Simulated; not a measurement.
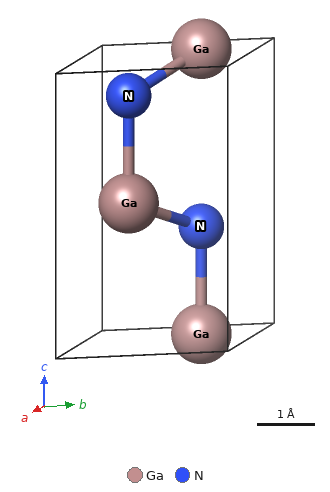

Fig. 1: The starting structure (ball-and-stick view of the cell of the calculation, seen slightly off an axis). Near neighbours in the crystal (not all of them lie inside the picture): Ga has 4 N at 1.93 to 1.94 Å; N has 4 Ga at 1.93 to 1.94 Å.

**Geometry relaxation, with input and output: GaN**

System: GaN (P6₃mc, 4 atoms in the cell).
Method: DFT, PBE, plane-wave PAW, default files, scalar-relativistic, frozen cores, no spin polarisation.

Its volume is 0.98 times that of the source entry. It belongs to a series of runs on one base structure; here: volume scaled by 0.98, ions relaxed.

The input
```yaml
crystal:
  lattice:
    - [3.158657075, 0.0, 0.0]
    - [-1.5793285375, 2.7354772688, 0.0]
    - [0.0, 0.0, 5.1313278144]
  atoms:
    - { symbol: Ga, position: [0.3333333333, 0.6666666667, 0.0039408785] }
    - { symbol: Ga, position: [0.6666666667, 0.3333333333, 0.5039408785] }
    - { symbol: "N", position: [0.3333333333, 0.6666666667, 0.3810591215] }
    - { symbol: "N", position: [0.6666666667, 0.3333333333, 0.8810591215] }
kpoints:
  mp_grid: { grid: [11, 11, 6] }
scf:
  occupations: { method: fermi_dirac, width: 0.02 }
hamiltonian:
  xc: pbe
  pseudopotentials: { kind: paw, frozen_core: stored }
output:
  forces: true
  stress: true
  populations: true
  efg: { quadrupole_moments_barn: { Ga: 0.107, "N": 0.02044 } }
  write_density: true
  write_potential: true
  elf: true
  volumetric_format: npy
relax:
  f_tol: 0.02
  max_steps: 60
```

Machine: 1 thread of Intel Xeon @ 2.50GHz (Skylake/Cascade Lake), 189 GiB of memory available, shared host.

Run as:
```bash
dft run input.yaml --threads 1 --pin off --max-ram 3072MiB --backend cpu --events-out ev --progress --plain --runs-dir out
```

Output
```
Warning: output.stress: scf.convergence.dr2_threshold = 1e-7 eV (the SCF's general default) is looser than the 4e-10 eV advised for a printed stress (1e-10 eV for each atom of the cell: 4). What an SCF threshold leaves in a stress goes as its square root, and in the free energy as the threshold itself, and one threshold admits the most on a small cell: of the crystals measured, under no hybrid functional and no lock of the moments, on runs that ended without the residual-converged pass, on stresses that held no estimate of that error, the worst erred by over 100 MPa in a component at 1e-7 eV an atom and by under 5 at 1e-10. Every solve of this run answers to scf.convergence.dr2_threshold, and the tensor of one is reported: a single SCF on the reported geometry and on this run's grids (its basis.xc_grid and basis.ecutrho_ratio typed), with scf.convergence.dr2_threshold at 4e-10 eV or tighter, prints it and tightens no other solve. Else set scf.convergence.dr2_threshold to 4e-10 eV or tighter. The threshold is an SCF's pass mark: one that does not reach it within its budget of iterations ends unconverged, or closes short of it on a stop that the run arms, and scf.convergence.dr2_threshold's page says what that costs each kind of run
Engine: dft, x86_64-unknown-linux-gnu
Pseudopotentials: kind: paw
Pseudopotential: Ga, paw, valence charge 13, recommended cutoff 420 eV (normal), Ga.paw
Pseudopotential: N, paw, valence charge 5, recommended cutoff 420 eV (normal), N.paw
Functional definition: PBE
  parameter kappa = 0.804
  parameter beta = 0.06672455060314922
  exchange = pbe_x(kappa = kappa, mu = beta*pi^2/3)
  correlation = pbe_c(beta = beta)
Crystal: 4 atoms, lattice volume = 44.337 Å³
Basis set: ecut = 420 eV, 845 PW (Γ), exchange–correlation on 48×48×72 points (8 copies of the dense FFT grid, shifted against one another)
Bands: 22, of which v1, the nominal top of the filled ones, is band 18 counted from 1 (17 counted from 0)
Symmetry: 12 space group operations
Space group: P63mc (ITA 186), of the structure as read, at distance tolerance 3.5e-5 Å
k-points: 64 of 726 (time reversal used)
Non-local potential: Ga, projectors of the file, l = 0: 2, l = 1: 2, l = 2: 3, l = 3: 1
Non-local potential: N, projectors of the file, l = 0: 2, l = 1: 2, l = 2: 1
PAW form: soft (Blöchl's): semilocal exchange-correlation on the pseudo side does not see the compensation charge
PAW one-centre angular grid: Ga, 590 points (default); XC on 64 Gauss nodes
PAW one-centre angular grid: N, 110 points (default); XC on 64 Gauss nodes
Initial density: superposition of atomic densities (neutral atoms: chi_scale 0, normalization atom), corrected by the library's trained network
Initial wavefunctions: pseudopotential atomic-orbital guess
Functional: x = pbe(κ = 0.804, μ = 0.2195149727645171), c = pbe(β = 0.06672455060314922)
SCF iter   1: F=—  HF=-8335.743962 eV  |F-HF|=—  |Δ(HF+E_count)|=         —  Δρ=8.38e-4  dr2=1.52e-4  ethr=1.77e-3  ⟨swp⟩=5.4  Hψ=5914  notcnv=0
preconditioner: auto → Resta (q_TF=auto, 2.635 Å⁻¹)  ε∞=5.0  [insulator: Δε(μ)=2.106 eV  Ē_g=16.792 eV  σ=0.020 eV  W_gap=1.00  n_scr=22 (ndim 8)  ℏωp=33.5 eV  f_vac=0.006  D(μ)=0.00/eV (n_scr^D=0)  ε∞_Penn≈5.0]
SCF iter   2: F=—  HF=-8335.744600 eV  |F-HF|=—  |Δ(HF+E_count)|=   6.38e-4  Δρ=4.13e-4  dr2=2.56e-5  ethr=4.21e-7  ⟨swp⟩=2.4  Hψ=3232  notcnv=0
SCF iter   3: F=—  HF=-8335.744718 eV  |F-HF|=—  |Δ(HF+E_count)|=   1.18e-4  Δρ=1.89e-4  dr2=6.74e-6  ethr=2.78e-8  ⟨swp⟩=6.5  Hψ=9915  notcnv=0
iter 4 did not close the SCF: its close was put off for the readings that it lacked (scf_convergence_deferred on its scf_iter line)
SCF iter   4: F=-8335.744746 eV  HF=-8335.744744 eV  |F-HF|=2.23e-6  |Δ(HF+E_count)|=   2.60e-5  Δρ=5.40e-5  dr2=8.79e-7  ethr=1.87e-8  ⟨swp⟩=2.0  Hψ=2527  notcnv=0
iter 5 did not close the SCF: its close was put off for the readings that it lacked (scf_convergence_deferred on its scf_iter line)
SCF iter   5: F=-8335.744746 eV  HF=-8335.744746 eV  |F-HF|=2.06e-7  |Δ(HF+E_count)|=   2.41e-6  Δρ=1.67e-5  dr2=8.91e-8  ethr=2.44e-9  ⟨swp⟩=2.0  Hψ=2532  notcnv=0
SCF iter   6: F=-8335.744747 eV  HF=-8335.744747 eV  |F-HF|=2.42e-9  |Δ(HF+E_count)|=   2.25e-7  Δρ=5.00e-6  dr2=1.05e-8  ethr=2.48e-10  ⟨swp⟩=5.0  Hψ=8276  notcnv=0
SCF 1 converged in 6 iterations: F = -8335.744747 eV  dr2 = 1.05e-8
  greatest PAW one-centre occupation: 0.995 electrons in one spin orbital (limit 2), on the Ga atom at site 0 (counted from 0), in its partial waves of l = 2
relax step   1: F+E_penalty+E_count = -8335.74474652 eV  Δ(F+E_penalty+E_count) = +0.000e0 eV  max|allowed force component| = 2.211e-3 eV/Å  Δτ_max = 0.0000 Å  (6 SCF iters, dr2 threshold 1.00e-5 eV, accepted)
Initial density: handed on by an earlier stage of this run
Initial wavefunctions: those handed on with the density
iter 1 solved again at ethr=2.89e-11 eV; its pass at ethr=3.10e-3 eV (dr2=1.04e-8 eV) is discarded
SCF iter   1: F=—  HF=-8335.744764 eV  |F-HF|=—  |Δ(HF+E_count)|=         —  Δρ=5.01e-6  dr2=1.05e-8  ethr=2.89e-11  ⟨swp⟩=1.0  Hψ=4378  notcnv=0
preconditioner: auto → Resta (q_TF=auto, 2.635 Å⁻¹)  ε∞=5.0  [insulator: Δε(μ)=2.112 eV  Ē_g=16.794 eV  σ=0.020 eV  W_gap=1.00  n_scr=22 (ndim 8)  ℏωp=33.5 eV  f_vac=0.008  D(μ)=0.00/eV (n_scr^D=0)  ε∞_Penn≈5.0]
SCF iter   2: F=-8335.744747 eV  HF=-8335.744747 eV  |F-HF|=3.25e-9  |Δ(HF+E_count)|=   1.73e-5  Δρ=2.77e-6  dr2=2.86e-9  ethr=2.89e-11  ⟨swp⟩=7.0  Hψ=7750  notcnv=0
SCF 2 converged in 2 iterations: F = -8335.744747 eV  dr2 = 2.86e-9
  greatest PAW one-centre occupation: 0.995 electrons in one spin orbital (limit 2), on the Ga atom at site 1 (counted from 0), in its partial waves of l = 2
relax step   2: F+E_penalty+E_count = -8335.74474652 eV  Δ(F+E_penalty+E_count) = -3.332e-9 eV  max|allowed force component| = 2.215e-3 eV/Å  Δτ_max = 0.0000 Å  (2 SCF iters, accepted)
NSCF: frozen V_eff on 64 k-points
the band table was solved once a step of the walk had ended and its energy, with any forces and stress, was formed, with the checks that follow a solve (5998 applications of the Hamiltonian). They found nothing against the state; the energy, forces and stress were not computed again (output.eigenvalues in the input reference)
SCF converged after 2 iterations
Free energy (F): -8335.744747 eV
Harris-Foulkes:  -8335.744747 eV  (|F-HF|=3.25e-9)
Internal energy: -8335.744747 eV  (E = F + TS)
E sigma→0 (E₀):  -8335.744747 eV
Fermi energy:    11.220702 eV
--- Per-component energies (eV) ---
  E_band       = 4.674247
  E_kinetic    = 497.135820
  E_local      = -3857.255879  (includes V_loc(G=0)·N_el)
  E_nonlocal   = 949.032451
  E_hartree    = 1779.891024
  E_xc         = -258.612554
  E_vxc        = -269.634384  (∫ρ·V_xc dr)
  E_paw        = -4240.640070  (= ΣΔE_a)
  E_vpaw       = -874.386443  (= ΣTr[D̂ρ^β])
  E_aug_tail   = 0.000049  (compensation charges beyond the density's cutoff)
  E_ewald      = -3205.295588
  E_smearing   = -0.000000  (= −TS)
  E_closure    = -0.000000  (closes the sum)
  Σ components = -8335.744747   (vs F -8335.744747, Δ=0.00e0)
--- Forces (eV/Å), atoms counted from 1 ---
  atom   1  Ga     0.00000000     0.00000000     0.00221307
  atom   2  Ga     0.00000000    -0.00000000     0.00221307
  atom   3  N      0.00000000     0.00000000    -0.00221599
  atom   4  N     -0.00000000    -0.00000000    -0.00221599
  max |Σ_I F_I| component: 5.84e-6 eV/Å
--- Stress (GPa, compression-positive) ---
       11.315453      -0.000000      -0.000000
       -0.000000      11.315453       0.000000
       -0.000000       0.000000      12.139024
  P = ⅓ Tr σ = 11.5900 GPa (115.900 kbar)
--- PAW observables at the nuclei: V_zz in 10²¹ V/m², potentials from the cell's mean, atoms counted from 1 ---
  atom   1  Ga V_zz =    +0.424974   η = 0.0000   by run symmetry: allowed   C_q = +1.0995 MHz
            electrostatic potential = -4135.169475 V   contact ρ = none
  atom   2  Ga V_zz =    +0.424974   η = 0.0000   by run symmetry: allowed   C_q = +1.0995 MHz
            electrostatic potential = -4135.169475 V   contact ρ = none
  atom   3  N  V_zz =    +0.032434   η = 0.0000   by run symmetry: allowed   C_q = +0.0160 MHz
            electrostatic potential = -518.610525 V   contact ρ = none
  atom   4  N  V_zz =    +0.032434   η = 0.0000   by run symmetry: allowed   C_q = +0.0160 MHz
            electrostatic potential = -518.610525 V   contact ρ = none
--- Band table (eV; the first three rows and the last of 64) ---
  k-point 0: bands = ["-6.0781", "-5.0811", "-3.3545", "-3.3396", "-3.3396", "-3.2726", "-3.2726", "-3.0640", "-3.0640", "-2.9573", "-2.9573", "-1.6982", "2.9210", "9.0781", "9.0781", "10.1283", "10.1555", "10.1555", "12.2676", "14.5817", "19.5421", "20.2110"]
  k-point 1: bands = ["-5.9930", "-5.1171", "-3.3380", "-3.3380", "-3.3332", "-3.2798", "-3.2798", "-3.0541", "-3.0541", "-2.9620", "-2.9620", "-1.9992", "3.4573", "9.1472", "9.1472", "9.3305", "10.0799", "10.0799", "12.9315", "14.6380", "19.3447", "20.2402"]
  k-point 2: bands = ["-5.7646", "-5.2428", "-3.3314", "-3.3314", "-3.2975", "-3.2975", "-3.2433", "-3.0294", "-3.0294", "-2.9765", "-2.9765", "-2.5661", "4.7230", "7.8772", "9.3378", "9.3378", "9.8767", "9.8767", "13.9281", "14.7314", "18.9347", "19.3774"]
  k-point 63: bands = ["-4.8972", "-4.8972", "-3.2200", "-3.2200", "-3.1878", "-3.1878", "-3.0474", "-3.0474", "-3.0079", "-3.0079", "-1.2913", "-1.2913", "3.8247", "3.8247", "5.9768", "5.9768", "8.6228", "8.6228", "16.5245", "16.5245", "17.8446", "17.8446"]
--- Relaxed structure (2 steps of the walk, 2 accepted, 0 SCFs on fresh bases) ---
  F+E_penalty+E_count = -8335.74474652 eV   max|allowed force component| = 2.215e-3 eV/Å
  atoms:
    - { symbol: Ga, position: [0.33333333333333337, 0.6666666666666667, 0.003940878500000001] }
    - { symbol: Ga, position: [0.6666666666666666, 0.33333333333333337, 0.5039408785] }
    - { symbol: N, position: [0.33333333333333337, 0.6666666666666667, 0.3810591215] }
    - { symbol: N, position: [0.6666666666666666, 0.33333333333333337, 0.8810591215000001] }
--- Löwdin populations: 4 sites ---
  site symbol       q [e]
     0     Ga     12.2187
     1     Ga     12.2187
     2      N      5.7440
     3      N      5.7440
  spilling = 0.002072 (of n_electrons = 36.000000)
```

File rho_z.tsv
```
# z_ang	rho[e/angstrom^3]
# format = dft-planar-average/11
# lattice	3.158657075	0.000000000	0.000000000
# lattice	-1.579328538	2.735477269	0.000000000
# lattice	0.000000000	0.000000000	5.131327814
# sites	4
# site	31	0.000000000	1.823651513	0.020221939
# site	31	1.579328538	0.911825756	2.585885847
# site	7	0.000000000	1.823651513	1.955339269
# site	7	1.579328538	0.911825756	4.521003176
0.000000	2.237432e0
0.142537	1.896833e0
0.285074	1.170224e0
0.427611	6.011456e-1
0.570148	3.249057e-1
0.712684	2.171116e-1
0.855221	1.795567e-1
0.997758	1.788713e-1
1.140295	2.072117e-1
1.282832	2.659674e-1
1.425369	3.594327e-1
1.567906	4.848536e-1
1.710443	6.176539e-1
1.852979	7.342983e-1
1.995516	8.436320e-1
2.138053	1.010836e0
2.280590	1.367634e0
2.423127	1.917765e0
2.565664	2.237432e0
2.708201	1.896833e0
2.850738	1.170224e0
2.993275	6.011456e-1
3.135811	3.249057e-1
3.278348	2.171116e-1
3.420885	1.795567e-1
3.563422	1.788713e-1
3.705959	2.072117e-1
3.848496	2.659674e-1
3.991033	3.594327e-1
4.133570	4.848536e-1
4.276107	6.176539e-1
4.418643	7.342983e-1
4.561180	8.436320e-1
4.703717	1.010836e0
4.846254	1.367634e0
4.988791	1.917765e0
```

File v_z.tsv
```
# z_ang	v_es[eV]	v_tot[eV]
# format = dft-planar-average/11
# xc	pbe
# density_cutoff_ev	1680
# datasets	Ga=:simpson_from_first_knot:soft	N=:simpson_from_first_knot:soft
# lattice	3.158657075	0.000000000	0.000000000
# lattice	-1.579328538	2.735477269	0.000000000
# lattice	0.000000000	0.000000000	5.131327814
# sites	4
# site	31	0.000000000	1.823651513	0.020221939
# site	31	1.579328538	0.911825756	2.585885847
# site	7	0.000000000	1.823651513	1.955339269
# site	7	1.579328538	0.911825756	4.521003176
0.000000	2.663531e0	-1.050104e1
0.142537	3.730669e0	-8.712667e0
0.285074	4.461500e0	-7.110599e0
0.427611	5.387463e0	-5.167617e0
0.570148	6.671631e0	-2.804603e0
0.712684	8.315322e0	-2.750100e-1
0.855221	1.007849e1	1.772463e0
0.997758	1.141058e1	3.049327e0
1.140295	1.199449e1	3.451961e0
1.282832	1.160748e1	2.463103e0
1.425369	9.937964e0	-6.842995e-2
1.567906	7.299849e0	-3.625926e0
1.710443	4.162441e0	-7.641039e0
1.852979	1.241274e0	-1.132964e1
1.995516	-6.266564e-1	-1.383653e1
2.138053	-1.087795e0	-1.475365e1
2.280590	-3.179705e-1	-1.414717e1
2.423127	1.141500e0	-1.251199e1
2.565664	2.663531e0	-1.050104e1
2.708201	3.730669e0	-8.712667e0
2.850738	4.461500e0	-7.110599e0
2.993275	5.387463e0	-5.167617e0
3.135811	6.671631e0	-2.804603e0
3.278348	8.315322e0	-2.750100e-1
3.420885	1.007849e1	1.772463e0
3.563422	1.141058e1	3.049327e0
3.705959	1.199449e1	3.451961e0
3.848496	1.160748e1	2.463103e0
3.991033	9.937964e0	-6.842995e-2
4.133570	7.299849e0	-3.625926e0
4.276107	4.162441e0	-7.641039e0
4.418643	1.241274e0	-1.132964e1
4.561180	-6.266564e-1	-1.383653e1
4.703717	-1.087795e0	-1.475365e1
4.846254	-3.179705e-1	-1.414717e1
4.988791	1.141500e0	-1.251199e1
```

Trajectory as extended XYZ (Å, eV, eV/Å), 2 frames, from step=1 to step=2
```
4
Lattice="3.1587 0.0000 0.0000 -1.5793 2.7355 0.0000 0.0000 0.0000 5.1313" Properties=species:S:1:pos:R:3:forces:R:3 step=1 energy=-8335.74475
Ga    0.0000    1.8237    0.0202    0.0000   0.0000   0.0022
Ga    1.5793    0.9118    2.5859    0.0000   0.0000   0.0022
N     0.0000    1.8237    1.9553    0.0000   0.0000  -0.0022
N     1.5793    0.9118    4.5210    0.0000   0.0000  -0.0022
4
Lattice="3.1587 0.0000 0.0000 -1.5793 2.7355 0.0000 0.0000 0.0000 5.1313" Properties=species:S:1:pos:R:3:forces:R:3 step=2 energy=-8335.74475
Ga    0.0000    1.8237    0.0202    0.0000   0.0000   0.0022
Ga    1.5793    0.9118    2.5859    0.0000   0.0000   0.0022
N     0.0000    1.8237    1.9553    0.0000   0.0000  -0.0022
N     1.5793    0.9118    4.5210    0.0000   0.0000  -0.0022
```

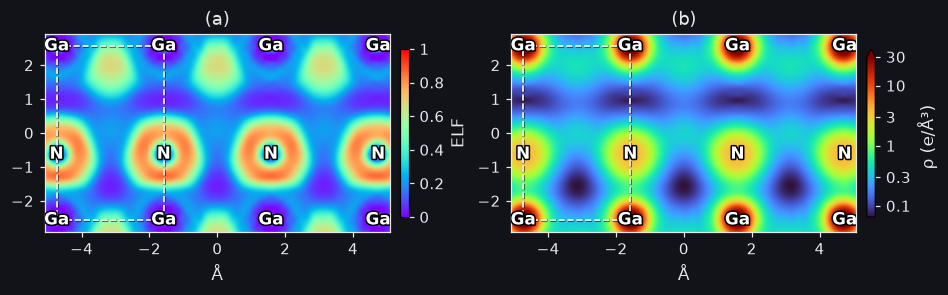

Fig. 2: (a) ELF; (b) valence pseudo-density on the (010) plane of the conventional cell. The plane passes through Ga and N nuclei. Ga–N (1.94 Å): ρ at the midpoint is about 0.8 e/Å³; the ELF is about 0.50 at the midpoint. Away from the nuclei the density in this plane falls to 0.07 e/Å³ at its lowest. The fields are those of the smooth PAW valence density.

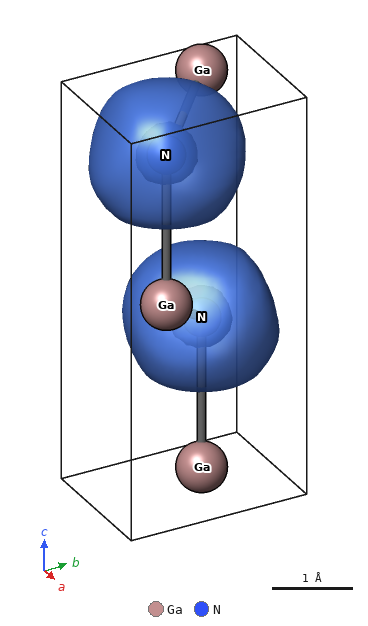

Fig. 3: Isosurface of the ELF at 0.6 (blue), seen slightly off an axis. Only the valence region is drawn (cores and ρ < 0.01 e/Å³ removed). Sticks mark near contacts. The outline is the cell set on symmetry axes. Profiles from the grid: Ga–N (1.93 Å): the ELF is about 0.50 at the midpoint.

Results in brief

| quantity | value |
| --- | --- |
| outcome | converged |
| space group (tolerance 0.01 Å) | P6₃mc (186) |
| electrons treated | 36 |
| free energy | −8335.7447 eV |
| Fermi energy | 11.221 eV |
| gap on the k-point mesh | 2.11 eV |
| pressure | 11.59 GPa |
| final volume | 44.34 Å³ |
| field gradient V_zz (10²¹ V/m²) | Ga 0.42, Ga 0.42, N 0.0324, N 0.0324 |
| largest force (length of the vector) at the end, held atoms and coordinates included | 0.002 eV/Å |
| final cell | a = 3.159 Å, b = 3.159 Å, c = 5.131 Å, α = 90.00°, β = 90.00°, γ = 120.00° |
| wall time | 37 s (CPU time 23 s; the host was busy) |
| peak memory | 0.4 GiB |

Remarks

The program warns: the SCF threshold is looser than advised for the printed stress. The cell is under a pressure of 11.6 GPa at this level, so it is not at its equilibrium volume.
